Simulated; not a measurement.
# ZnS: from ε₂ to the dielectric constant ε∞

ZnS (space group F4̄3m, No. 216); a = 5.404 Å. The program computed the response with PBE, from independent transitions between the bands, on a mesh of 8 × 8 × 8 k-points, with Gaussian lines of 0.47 eV full width.

All transitions between bands add to the electrons' share of the dielectric constant, ε∞, each weighted by the inverse of its energy.

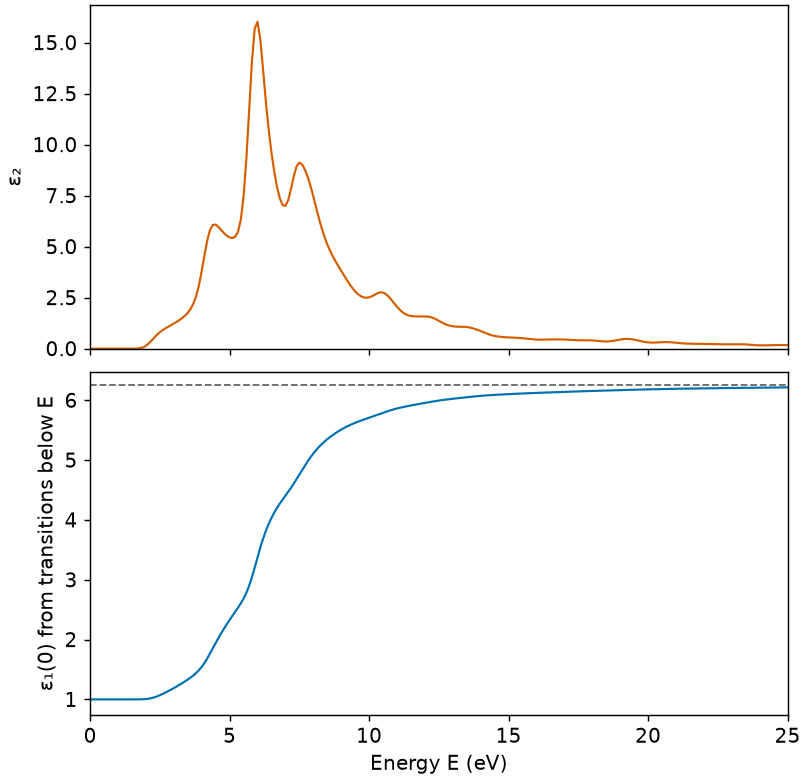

The lower curve adds up the transitions by ε₁(0) = 1 + (2/π) ∫ ε₂(E)/E dE, from zero to the energy on the axis. The dashed line marks where the run's own curve of ε₁ starts, 6.26. Transitions to still higher bands, which that curve lacks, take ε∞ to 6.31. Half of what exceeds 1 is reached at 6.2 eV; transitions above 8 eV add 1.20. The integral ends at 6.21, within one per cent of that line. Weighted with E instead of 1/E, the same integral counts electrons: up to 25 eV it comes to 8.0 electrons for each ZnS.

Without local fields ε∞ as a rule comes out larger than with them. Excitons are missing, so measured absorption is stronger near its onset. Since PBE tends to underestimate gaps, a measured ε∞ is probably lower.

Cost of the run (SCF and optical response, PBE, ZnS, 2 atoms, k-mesh 7×7×7, cutoff 420 eV, dense mesh 8×8×8): 1.4 s of wall time on 16 threads of Arm Neoverse V2, shared host.
